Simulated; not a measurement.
# Relaxation around a P vacancy in NaP

A P vacancy in NaP, a crystal with space group P2₁2₁2₁: charge state +1, in a supercell of 63 atoms. The atoms were relaxed with PBEsol.

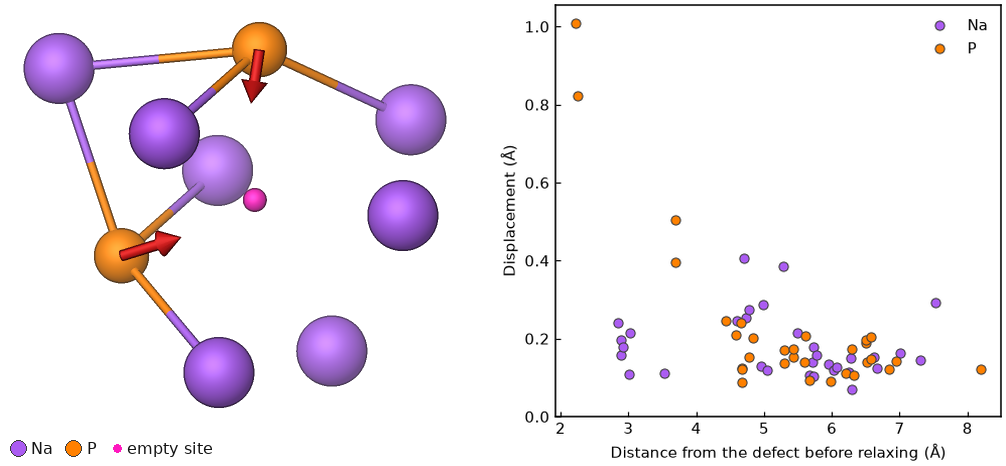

Left: the surroundings of the defect before relaxing, with arrows that show the displacements. Right: how far each atom moves.

The nearest neighbours of the empty site are two P. Their distance from it shrinks from 2.24 to 1.34 Å on average. The largest displacement is 1.01 Å; beyond 5.6 Å, half the shortest distance between a defect and its periodic image, no atom moves by more than 0.30 Å.

Cost of the run (relaxation of atoms, PBEsol, Na32P31, 63 atoms, charge +1, k-mesh 1×1×1, cutoff 420 eV): 58 s of wall time on 4 threads of Arm Neoverse V2, shared host.
